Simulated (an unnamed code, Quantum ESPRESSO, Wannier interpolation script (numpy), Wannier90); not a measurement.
# FeCo in the unnamed code and in Quantum ESPRESSO with Wannier90, part 2 of 2

Aim: run one cell of FeCo through two programs and see how far the Hall conductivities agree.

unnamed code, and Quantum ESPRESSO with Wannier90; PBEsol, plane waves, spinors with spin–orbit coupling; Wannier interpolation.

So far. Step 4 (Berry-phase sums): On the meshes from coarse to fine the spin Hall component z:xy at 300 K reads -19, -186 and -137 (hbar/e) S/cm. The last step changes it by about 35 %, so the sum is not converged. Step 5 (Self-consistent run, Quantum ESPRESSO): The run ends ferromagnetic, in the typed pattern.

## Step 8: Wannier90

Level of this step: PBEsol plane-wave DFT on spinors with spin-orbit coupling, PseudoDojo norm-conserving fully relativistic potentials; Wannier functions (Wannier90).

The subspace is chosen for smoothness across the zone with the frozen states kept; with no localisation steps the functions are the projections of the trial orbitals on that subspace.

The input, w.win:

```
num_wann = 36
num_bands = 74
exclude_bands = 1-16
dis_win_max = 69.14
dis_froz_max = 21.58
dis_num_iter = 100
dis_conv_tol = 1e-7
dis_mix_ratio = 0.8
num_iter = 0
conv_tol = 1e-6
conv_window = 4
num_print_cycles = 50
guiding_centres = true
spinors = true
spn_formatted = true
write_u_matrices = true
begin projections
f=0.500000,0.500000,0.500000:s;p;d
f=0.000000,0.000000,0.000000:s;p;d
end projections
begin unit_cell_cart
ang
 1.41672541 -2.00724855 0.00000000
 1.41672541 2.00724855 0.00000000
 0.00000000 0.00000000 3.99452023
end unit_cell_cart
begin atoms_frac
Fe 0.50000000 0.50000000 0.50000000
Co 0.00000000 0.00000000 0.00000000
end atoms_frac
mp_grid = 6 6 4
begin kpoints
 0.0000000000 0.0000000000 0.0000000000
 0.0000000000 0.0000000000 0.2500000000
 0.0000000000 0.0000000000 0.5000000000
 ... (the rest of the uniform mesh)
end kpoints
```

Run with:

```console
OMP_NUM_THREADS=1 mpirun -n 2 wannier90.x w > wannier90.out
```

The program printed:

```text
[excerpt: banners, tables of k-points and intermediate centres left out]
                                    SYSTEM
                                    ------
                              Lattice Vectors (Ang)
                    a_1     1.416725  -2.007249   0.000000
                    a_2     1.416725   2.007249   0.000000
                    a_3     0.000000   0.000000   3.994520
                   Unit Cell Volume:      22.71859  (Ang^3)
                        Reciprocal-Space Vectors (Ang^-1)
                    b_1     2.217503  -1.565124   0.000000
[...]
 All done: wannier90 exiting
```

Numbers from this step:

* gauge-invariant spread: 19.56 Å²
* diagonal spread: 1.52e-5 Å²
* off-diagonal spread: 16.33 Å²
* total spread: 35.89 Å²

Interpolated by postw90 (geninterp) along a path through the zone, the model misses the run's bands near the Fermi energy by 13 meV r.m.s. (105 meV at most).

## Step 9: Sums over the zone

The same sums are made on Wannier90's model.

A script takes Wannier90's subspace and gauge as they are, with no iterations of its own, and reads the exact spin matrices. Pairs of states closer than 0.02 eV are damped in the spin and orbital sums (the key broadening serves the optics alone). Meshes are rounded to multiples of the Wannier mesh, and the results are averaged over the point group, which imposes its zeros and equalities. Vectors are given as (σ_yz, σ_zx, σ_xy). The axis is that of the majority spin, which the programs print as a positive magnetization (up less down electrons); the magnetic moment of electrons points against their spin, so papers that count along it give the other sign.

The input, berry.in:

```
seed = w
model = wannier90
reduce_mesh = true
fermi_energy = 18.58383
temperature = 300
threads = 2
electrons = 17
moments = 0.000 -0.000 2.621  -0.000 0.000 1.795
meshes = 18 18 12  36 36 24  54 54 36
outer_window = 9.31 69.14
frozen_window = 9.31 21.58
broadening = 0.05
plane = -0.0 -0.5 -0.5  0 1 0  0 0 1
plane_points = 61
node_window = 0.2
node_mesh = 14
```

Run with:

```console
python berry.py berry.in
```

The program printed:

```text
Wannier interpolation of Berry-phase quantities

 bands 74, functions 36, k-points 144 (6 6 4), neighbours 8
 states in the outer window: 61 to 73; frozen: 20 to 24
 subspace: Omega_I = 19.5642 A^2 [...]; least singular value of the projections 2.36e-01; [...]; share on the trial orbitals 0.9816
 total spread 35.8942 A^2
   n      centre (A)                     spread (A^2)
   1    1.4167    0.0000    1.9973     1.6449
   2    1.4167    0.0000    1.9973     1.6774
   3    1.4167    0.0000    1.9973     1.6102
   4    1.4167    0.0000    1.9973     1.6618
   5    1.4167    0.0000    1.9973     1.5737
   6    1.4167    0.0000    1.9973     1.6144
[...]
sums are averaged over 8 operations of the point group (4 with time reversal)
 Fermi level of the model for 17 electrons at 300 K: 18.5517 eV (-32 meV from the typed one)
 model ready after 9 s

 anomalous Hall conductivity at the Fermi level (S/cm)
   mesh            T = 0: yz          zx          xy    |  T: yz          zx          xy       seconds   points summed
   18   18   12          0.0         0.0      -583.4  |         0.0         0.0      -577.1       5.4      3888
   36   36   24          0.0         0.0     -1245.4  |         0.0         0.0      -850.0      10.1      7488
   54   54   36          0.0         0.0      -879.2  |         0.0         0.0      -835.4      24.4     18000
 mesh 18 18 12: spin Hall z:xy x:yz y:zx     -34.6     949.8     676.2; orbital    1556.5     286.5    1968.9; Nernst   0.000   0.000   1.252
 mesh 36 36 24: spin Hall z:xy x:yz y:zx    -200.8     798.7     569.3; orbital    1484.6     421.2    1900.1; Nernst   0.000   0.000   0.889
 mesh 54 54 36: spin Hall z:xy x:yz y:zx    -143.9     834.3     412.2; orbital    1458.5     379.2    1914.8; Nernst   0.000   0.000   0.995
 largest part removed by the averaging on the shifted mesh 18 18 12 (noise of model and mesh): ahc 43, shc 115, ohc 197

 at the Fermi level, T = 300 K: states below 16.997, density of states 1.699 /eV a cell
 anomalous Nernst conductivity yz zx xy (A/(m K)):     0.000     0.000     0.995
 plasma energies xx yy zz (eV):    6.544    6.532    6.202
 spin moment of the model (muB):    0.000    0.000    4.386
 orbital moment about the atoms (muB):   0.0000   0.0000   0.1495
 spin Hall conductivity ((hbar/e) S/cm); rows current, columns field
   x         0.0        0.0        0.0
             0.0        0.0      834.3
             0.0     -274.9        0.0
   y         0.0        0.0     -391.7
             0.0        0.0        0.0
           412.2        0.0        0.0
   z         0.0     -143.9        0.0
           121.9        0.0        0.0
             0.0        0.0        0.0
 orbital (atom-centred) Hall conductivity ((hbar/e) S/cm); rows current, columns field
   x         0.0        0.0        0.0
             0.0        0.0      379.2
             0.0    -1826.5        0.0
   y         0.0        0.0    -2226.6
             0.0        0.0        0.0
          1914.8        0.0        0.0
   z         0.0     1458.5        0.0
         -1353.5        0.0        0.0
             0.0        0.0        0.0
[...]
curvature map on 61 x 61 points: largest |Omega| x y z (A^2)       54.3       19.0      155.2

 touching points of neighbouring bands within 0.2 eV: 28 found (13 s; the search isn't exhaustive)
    k (fractional)              lower band  E-EF (eV)  Chern number
   0.3112   0.3114   0.0000       16      -0.023 line or unresolved
   0.2201   0.0851   0.0000       18      -0.132 line or unresolved
   0.0851   0.2201   0.0000       18      -0.132 line or unresolved
  -0.3507   0.1638  -0.5000       19      -0.031 line or unresolved
   0.1638  -0.3507  -0.5000       19      -0.031 line or unresolved
  -0.0056   0.0159   0.0000       18       0.001 line or unresolved
  -0.0159   0.0115   0.0000       18      -0.017 line or unresolved
  -0.1909   0.3603   0.5000       17      -0.064 line or unresolved
   0.3603  -0.1909   0.5000       17      -0.064 line or unresolved
   0.2587   0.2587   0.2488       17       0.031 line or unresolved
   0.2587   0.2587  -0.2488       17       0.031 line or unresolved
  -0.3081   0.2682  -0.5000       18      -0.151 line or unresolved
   0.2682  -0.3081  -0.5000       18      -0.151 line or unresolved
  -0.0514   0.0937  -0.5000       19      -0.157 line or unresolved
   0.0937  -0.0514  -0.5000       19      -0.157 line or unresolved
  -0.3519   0.1924  -0.5000       19      -0.052 line or unresolved
   0.1924  -0.3519  -0.5000       19      -0.052 line or unresolved
   0.2867  -0.4229   0.0000       16      -0.138 line or unresolved
  -0.4229   0.2867   0.0000       16      -0.138 line or unresolved
  -0.0104  -0.2717   0.0000       18       0.122 line or unresolved
  -0.2717  -0.0104   0.0000       18       0.122 line or unresolved
   0.0276   0.4985   0.4767       16       0.000 line or unresolved
   0.4985   0.0276   0.4767       16       0.000 line or unresolved
  -0.2390   0.2390   0.1930       18       0.173       +1
   0.2390  -0.2390   0.1930       18       0.173       +1
  -0.2390   0.2390  -0.1930       18       0.173       -1
   0.2390  -0.2390  -0.1930       18       0.173       -1
   0.4962  -0.4854   0.0000       15      -0.070 line or unresolved

 done after 69 s
```

It took 69 s on 2 threads; peak memory 0.55 GiB.

Counting electrons on the dense mesh moves the Fermi energy by -32 meV from the typed one; the mesh and smearing of the self-consistent run and the miss of the model all enter. All sums of the script use the moved value.

The model follows the run's bands within 1.5 eV of the Fermi energy to 13 meV r.m.s. and 105 meV at worst, inside the 50 and 400 meV that were set as limits.

On the meshes from coarse to fine the Hall conductivity along the spin axis at 300 K reads -577, -850 and -835 S/cm. The last step changes it by about 2 %.

On the meshes from coarse to fine the spin Hall component z:xy at 300 K reads -35, -201 and -144 (hbar/e) S/cm. The last step changes it by about 40 %, so the sum is not converged.

## Step 10: Side by side

Potentials: norm-conserving in the unnamed code, norm-conserving in Quantum ESPRESSO (the same PseudoDojo files). Cutoffs 1040 and 898 eV, self-consistent meshes 9×9×5 and 9×9×5, smearing 0.05 and 0.05 eV.

```csv
quantity,unnamed code,Quantum ESPRESSO
Hall conductivity along the spin axis (S/cm),-811,-835
spin Hall conductivity ((hbar/e) S/cm),-137,-144
"miss along the path near the Fermi energy, r.m.s. (eV)",0.008971,0.013
```

The runs together. The anomalous Hall conductivity by shift of the Fermi energy, zero at the neutral filling:

```csv
shift of the Fermi energy (eV),unnamed code (S/cm),Quantum ESPRESSO (S/cm)
-1.4,-394,-327
-1.2,-678,-708
-1.0,-641,-619
-0.8,-795,-752
-0.6,-843,-833
-0.4,-657,-713
-0.2,-461,-478
0.0,-811,-835
0.2,-902,-862
0.4,-118,-124
0.6,-270,-308
0.8,-204,-304
1.0,-38.6,-52.3
1.2,151,113
1.4,-48.6,-138
```

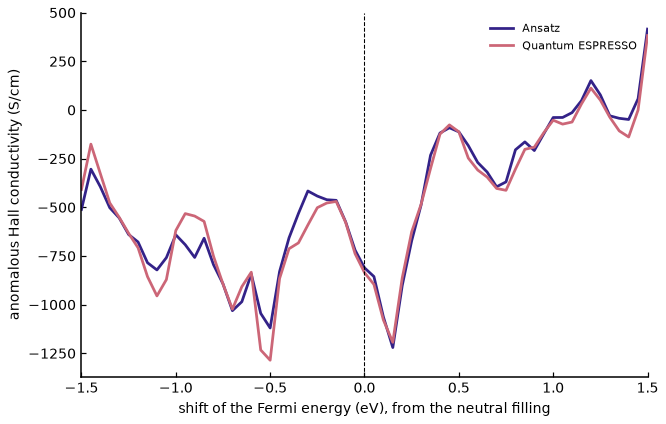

Anomalous Hall conductivity against shift of the Fermi energy.

## Step 11: Size in conductance quanta

The volume an atom is 11.36 Å³, and its cube root, d = 2.25 Å, serves as a length scale. One conductance quantum over that length gives (e²/h)/d = 3.874×10⁻⁵ S / 2.25×10⁻⁸ cm = 1722 S/cm. The computed -835 S/cm is -0.48 of that. For a sample with a resistivity of 50 μΩ cm (σ = 2×10⁴ S/cm, a value assumed for the example) the Hall angle would be -835/20000 = -4.2 %.

## Step 12: Outcome

```
Hall conductivity along the spin axis, unnamed          : -811 S/cm
Hall conductivity along the spin axis, Quantum ESPRESSO : -835 S/cm
spin Hall conductivity, unnamed                         : -137 (hbar/e) S/cm
spin Hall conductivity, Quantum ESPRESSO                : -144 (hbar/e) S/cm
```

What this shows: The Hall conductivities, -811 and -835, differ by 2.9 % of the larger, which lies inside the last mesh step of the sums (58), so no difference between the programs is shown. The spin Hall conductivities, -137 and -144, differ by 4.9 % of the larger, which lies inside the last mesh step of the sums (57), so no difference between the programs is shown. In doubt for the unnamed code: the spin Hall value (not converged in the mesh; on the coarsest mesh the averaging over the point group removed a part that isn't small against it). A shift of the Fermi energy by ±0.1 eV moves the largest component of the unnamed-code model between -1062 and -574 S/cm, so doping, disorder or another functional can change it much. Leaving out the off-diagonal position elements (the tight-binding limit) moves the Hall vector by 0.32 %. In doubt for Quantum ESPRESSO: the spin Hall value (not converged in the mesh; on the coarsest mesh the averaging over the point group removed a part that isn't small against it). Over the scan the two curves (xy) lie furthest apart at a shift of -0.90 eV (-757 against -545), which is 17 % of the larger curve's peak. Both models are summed by one script on like meshes, so this tests the states and the Wannier functions, not the sum. The spin operators differ too: projected for the unnamed code, exact for Quantum ESPRESSO. postw90, at 0 K, on coarse meshes and at the typed Fermi energy (+32 meV from the one used above), gives a Hall vector of (0, 0, -666) S/cm on 14×14×8; sums at 0 K on such meshes scatter, so these are rough checks. The self-consistent runs give net moments of 4.31 and 4.31 μB a cell. In the results only the spin Hall component with the spin along the moments is given; where spin–orbit splittings are small, it also hangs on the damping of close pairs (0.02 eV here). Only the intrinsic part is computed; wherever there are carriers, scattering adds side-jump and skew parts of either sign. The typed magnetic state was kept; it was not shown to be the lowest, and a real sample may order otherwise. The cell comes from a database of computed structures and need not be a phase that has been made.

[Logs and program files are shortened in this print: banners, set-up blocks, solver, clock and traceback lines can be left out without a mark of their own.]

[Logs are printed without paths, hosts, clocks, repeated set-up lines and the standing remarks that a program may print on its own settings, such as how far it seeks lower states.]

[Hosts, paths, dates, database ids (printed as entryN), source tags and the programs' standing remarks are cut or masked in the printed files.]

[Where a cell is said to come from a database of computed structures, the database is the Materials Project.]

[Lattice constants of own cells that a recipe calls measured were typed without a cited source.]

[This study's Quantum ESPRESSO runs used version 7.5.]
